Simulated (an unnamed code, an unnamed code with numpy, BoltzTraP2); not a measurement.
## AlGaN2: |S| of holes against n = N_ionised, fitted and tested on a withheld row

System: AlGaN2, 1 Al, 1 Ga and 2 N in the cell, space group P3m1. Cell as run: a = 3.119, b = 3.119, c = 5.053 Å, angles 90.0, 90.0, 120.0°, 4 atoms. From the study “What limits the mobility in AlGaN2”.

Method: DFT LDA, scalar-relativistic, plane waves, PAW (unnamed code). Settings shared by all rows: cutoff 420 eV. The relaxation-time mobilities include in-scattering, computed again from the inputs after a first pass without it. The continuum model cannot tell whether a carrier traps itself on a few atoms, as holes do in many halides and oxides. Two models stand side by side: the polaron model dresses the carrier and counts polar modes alone, while the relaxation-time model keeps the bare mass and adds acoustic and impurity scattering, so their mobilities need not agree. Hellwarth's formula also reads low where kT is well under the phonon energy, by about 3kT/2ħω. These are closed-form models on parabolic, isotropic bands, good for trends.

Parabolic valleys; elastic rates added, polar scattering with in-scattering (Rode's ladder).

Computed values, one withheld:

| n = N_ionised (cm⁻³) | \|S\| of holes (μV/K) |
| --- | --- |
| 1.000e15 | 1187 |
| 1.000e16 | 990 |
| 1.000e17 | 798 |
| 1.000e18 | 614 |
| 1.000e19 | 426 |
| 1.000e20 | ? |

Choose a law, fit it, and give the withheld |S| of holes (n = N_ionised = 1.000e20 cm⁻³).

**Law.** For a non-degenerate semiconductor the Seebeck coefficient moves by (k/e) ln 10 = 198 μV/K for each decade of carriers, a straight line in log10 n. Only rows with |S| over 200 μV/K (a picked bound, near the onset of degeneracy) and past any maximum of |S| are used. In symbols, S = c0 + c1 log10 n, with |S| of holes in μV/K.

**Fit.** Least squares on 5 rows: the means are 17 for log10 n and 803 for the value; the sums about the means are Sxx = 10 and Sxy = -1898. So c1 = Sxy/Sxx = -189.8 and c0 = 803 − c1 × 17 = 4029.6.

| n = N_ionised (cm⁻³) | log10 n | computed | fit | computed − fit |
| --- | --- | --- | --- | --- |
| 1.000e15 | 15 | 1187 | 1182.6 | 4.4 |
| 1.000e16 | 16 | 990 | 992.8 | -2.8 |
| 1.000e17 | 17 | 798 | 803.0 | -5.0 |
| 1.000e18 | 18 | 614 | 613.2 | 0.8 |
| 1.000e19 | 19 | 426 | 423.4 | 2.6 |

The slope is -190 μV/K a decade, 96 % of the non-degenerate 198.

**Prediction.** At n = N_ionised = 1.000e20 cm⁻³, log10 n = 20, so the law predicts 233.6 μV/K. The computed value is 219 μV/K, 14.6 below the prediction. The row lies beyond the fitted rows, so this is an extrapolation. The miss is 4.2 times the rms residual of the fit, 3.5.

So the prediction fails: the law follows the fitted rows but not this one.

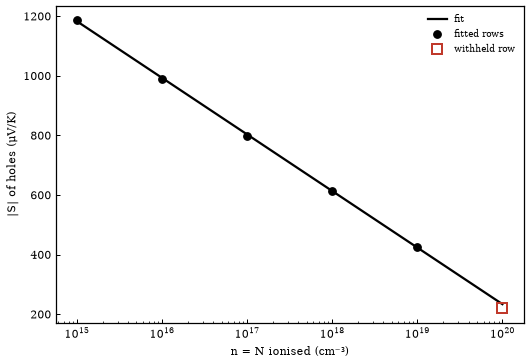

The rows, the fitted law and the withheld row.

Measured cost of this study's runs, whether or not they are used above (LDA, AlGaN2, 4 atoms), all on 2 threads of Arm Neoverse V2, shared host:

| program | run | k-mesh | cutoff | dense mesh | runs | wall time |
| --- | --- | --- | --- | --- | --- | --- |
| unnamed code | SCF | 6×6×4 | 420 eV | – | 1 | 1.4 s |
| unnamed code | cell relaxation | 9×9×6 | 420 eV | – | 2 | 6.8 to 20 s each |
| unnamed code | SCF, dense-mesh levels and bands, from a saved state | 9×9×6 | 420 eV | 18×18×10 | 1 | 13 s |
| unnamed code | SCF and states at listed k-points, from a saved state | 9×9×6 | 420 eV | – | 1 | 5.9 s |
| BoltzTraP2 | BoltzTraP2 interpolation and integration | – | – | 18×18×10 | 1 | 5.3 s |
| unnamed code | relaxation of atoms and states at listed k-points | 6×6×4 | 420 eV | – | 6 | 3.5 to 10 s each |
| unnamed code | DFPT phonons | 9×9×6 | 420 eV | – | 1 | 1.9 min |

[Hosts, paths, dates, database ids (printed as entryN), source tags and the programs' standing remarks are cut or masked in the printed files.]
